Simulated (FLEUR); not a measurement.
## A series of single points on Cu

System: Cu (Fm-3m, 1 atom in the cell).
Method: Kohn-Sham DFT of a periodic cell, PBE, all-electron, no spin polarisation (FLEUR MaX-R8.1 (later development tree)).

The 5 runs differ only in the geometry, by an even scaling of the cell at fixed fractional positions. The structure derives from an entry of the Crystallography Open Database.

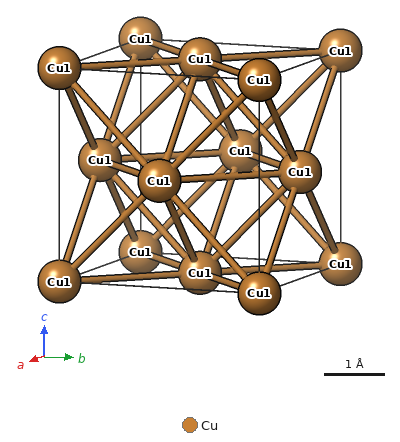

Figure 1. The structure of run 3 (ball-and-stick view of the cell 4 times as large as that of the calculation, set on its symmetry axes, seen slightly off an axis; atoms are numbered from 1 in the order of the input).

## Input of run 3
```
<?xml version="1.0" encoding="UTF-8" standalone="no"?>
<fleurInput fleurInputVersion="0.39">
   <comment>
      Cu                                                                                                  
   </comment>
   <calculationSetup>
      <cutoffs Kmax="4.5" Gmax="22.5" GmaxXC="22.5" numbands="0"/>
      <scfLoop itmax="60" minDistance="0.00001" maxIterBroyd="15" imix="Anderson" alpha="0.05" precondParam="0.0" spinf="2.0" sdNocoIR="T"/>
      <coreElectrons ctail="T" frcor="F" kcrel="0" coretail_lmax="0"/>
      <xcFunctional name="pbe" relativisticCorrections="F"/>
      <magnetism jspins="1"/>
      <soc l_soc="F" theta="0.0" phi="0.0" spav="F"/>
      <expertModes spex="0" secvar="F"/>
      <geometryOptimization l_f="F" forcealpha="1.0" forcemix="BFGS" epsdisp="0.00001" epsforce="0.00001"/>
      <ldaU l_linMix="F" mixParam="0.05" spinf="1.0"/>
   </calculationSetup>
   <cell>
      <bzIntegration valenceElectrons="19.0" mode="hist" fermiSmearingEnergy="0.00183747">
         <kPointListSelection listName="default-1"/>
         <!-- k-points included here -->
         <xi:include xmlns:xi="http://www.w3.org/2001/XInclude" href="kpts.xml"> </xi:include>
      </bzIntegration>
      <!-- symmetry operations included here -->
      <xi:include xmlns:xi="http://www.w3.org/2001/XInclude" href="sym.xml"> </xi:include>
      <bulkLattice scale="1.0000000000">
         <bravaisMatrix>
            <row-1>    0.0000000000000000     3.4156799702145002     3.4156799702145002</row-1>
            <row-2>    3.4156799702145002     0.0000000000000000     3.4156799702145002</row-2>
            <row-3>    3.4156799702145002     3.4156799702145002     0.0000000000000000</row-3>
         </bravaisMatrix>
      </bulkLattice>
   </cell>
   <atomSpecies>
      <species name="Copper (Cu)" element="Cu" atomicNumber="29">
         <mtSphere radius="2.19" gridPoints="741" logIncrement="0.017"/>
         <atomicCutoffs lmax="9" lnonsphr="7"/>
         <electronConfig flipSpins="F">
            <coreConfig>(1s1/2) (2s1/2) (2p1/2) (2p3/2)</coreConfig>
            <valenceConfig>(3s1/2) (3p1/2) (3p3/2) (4s1/2) (3d3/2) (3d5/2)</valenceConfig>
            <stateOccupation state="(4s1/2)" spinUp="0.500000" spinDown="0.500000"/>
         </electronConfig>
         <energyParameters s="4" p="4" d="3" f="4"/>
         <lo type="SCLO" l="0" n="3" eDeriv="0"/>
         <lo type="SCLO" l="1" n="3" eDeriv="0"/>
         <lo type="SCLO" l="1" n="3" eDeriv="1"/>
         <lo type="SCLO" l="2" n="3" eDeriv="2"/>
         <lo type="SCLO" l="3" n="4" eDeriv="2"/>
      </species>
   </atomSpecies>
   <atomGroups>
      <atomGroup species="Copper (Cu)">
         <relPos label="                   1">.0000000000 .0000000000 .0000000000</relPos>
         <force calculate="T" relaxXYZ="TTT"/>
      </atomGroup>
   </atomGroups>
   <output dos="F" band="F" slice="F">
      <checks vchk="F" cdinf="F"/>
      <bandDOS minEnergy="-.5*Htr" maxEnergy="0.5*Htr" sigma="0.015" storeEVData="T"/>
      <vacuumDOS vacdos="F" integ="F" star="F" nstars="0" locx1="0.0" locy1="0.0" locx2="0.0" locy2="0.0" nstm="0" tworkf="0.0"/>
      <unfoldingBand unfoldBand="F" supercellX="1" supercellY="1" supercellZ="1"/>
      <plotting iplot="0" polar="F">
         <plot TwoD="T" vec1="  1.0  0.0  0.0" vec2="  0.0  1.0  0.0" vec3="  0.0  0.0  1.0" zero="  0.0  0.0  0.0" file="plot"/>
      </plotting>
      <chargeDensitySlicing numkpt="0" minEigenval="0.0" maxEigenval="0.0" nnne="0" pallst="F"/>
      <specialOutput eonly="F"/>
      <moessbauerParams electricFieldGradient="T" isomerShift="T" coreHyperfine="T" valenceHyperfine="T"/>
      <magneticCircularDichroism mcd="F" energyLo="-10.0" energyUp="0.0"/>
   </output>
  <!-- We include the file relax.xml here to enable relaxations (see documentation) -->
  <xi:include xmlns:xi="http://www.w3.org/2001/XInclude" href="relax.xml"> <xi:fallback/> </xi:include>
</fleurInput>
```

Command:
```bash
inpgen -f crystal.txt -profile moderate; fleur_MPI
```

Lattice vectors (Å) and fractional positions of run 3:
```
   0.000000    1.807500    1.807500
   1.807500    0.000000    1.807500
   1.807500    1.807500    0.000000
Cu  0.000000  0.000000  0.000000
```

Run 2 has the same physical settings and fractional positions; its lattice vectors (Å) are:
```
   0.000000    1.783071    1.783071
   1.783071    0.000000    1.783071
   1.783071    1.783071    0.000000
```

## Results, with one run withheld

```csv
run,volume per atom (Å³),"free energy per atom, from the lowest run given (meV)"
1,11.102,29.68
2,11.338,?
3,11.810,0.00
4,12.283,3.39
5,12.519,10.56
```

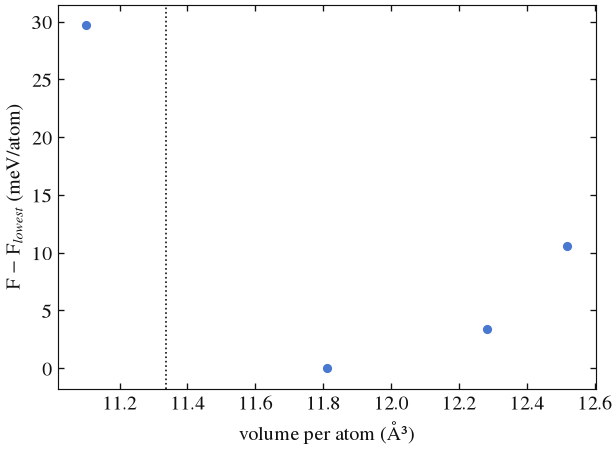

Figure 2. Free energy per atom of the runs given; the dotted line marks run 2.

What should run 2 give?

A quadratic polynomial in V^(−2/3) (the Birch–Murnaghan form), fitted to the 4 runs given, misses them by at most 0.07 meV per atom. With x = V^(−2/3) − 0.19177 Å⁻², it reads F = −0.6317 + 286.82 x + 3.2913e+05 x² (meV per atom). At run 2 it gives 14.56 meV per atom, and the run itself gives 14.36. The fit has its minimum at 11.948 Å³ per atom, where V d²F/dV² gives 144 GPa: the bulk modulus at this level, since symmetry fixes the shape and the positions.

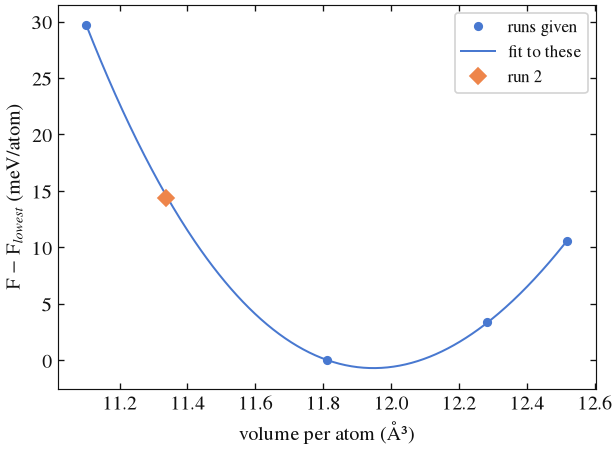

Figure 3. The fit and the withheld run.

## Output (run 2)
```
Welcome to FLEUR        (www.flapw.de)
      MaX-Release 8.1          (www.max-centre.eu)

 ========== k-point set info ==========
 Selected k-point list: default-1
 k-point list type: mesh
 13 x 13 x 13
 Number of k points: 84

 ------------Calculation Setup---------------------------
 Number of MPI-tasks      :            1
 Number of PE/node        :            1
 Number of OMP-threads    :            1
 Most efficient MPI parallelization for:
           1           2           3           4           6           7          12          14          21          28          42          84
 Additional eigenvalue parallelization possible
 Number of basis functions:          161
 Approximate size of matrices (H+S) per k-point:         0.000 GB
 --------------------------------------------------------

 Iteration:     1   Distance:      37.76204422 me/bohr^3

 Iteration:     2   Distance:      28.07407712 me/bohr^3

 Iteration:     3   Distance:       8.07211889 me/bohr^3

 Iteration:     4   Distance:       9.79791185 me/bohr^3

 Iteration:     5   Distance:       1.26813523 me/bohr^3

 Iteration:     6   Distance:       2.58184054 me/bohr^3

 Iteration:     7   Distance:       0.28859004 me/bohr^3

 Iteration:     8   Distance:       0.10243500 me/bohr^3

 Iteration:     9   Distance:       0.01703300 me/bohr^3

 Iteration:    10   Distance:       0.00173358 me/bohr^3

 Iteration:    11   Distance:       0.00026670 me/bohr^3

 Iteration:    12   Distance:       0.00001894 me/bohr^3

 Iteration:    13   Distance:       0.00002837 me/bohr^3

 Iteration:    14   Distance:       0.00000038 me/bohr^3

 ********************************************************************
 Run finished successfully
 Stop message:
   all done
 ********************************************************************
```

Run times: 5 timed runs behind this (PBE equation of state) took 11 to 14 s of wall time each (median 13 s), on one thread of Arm Neoverse V2. The hosts were shared, so the times are rough.
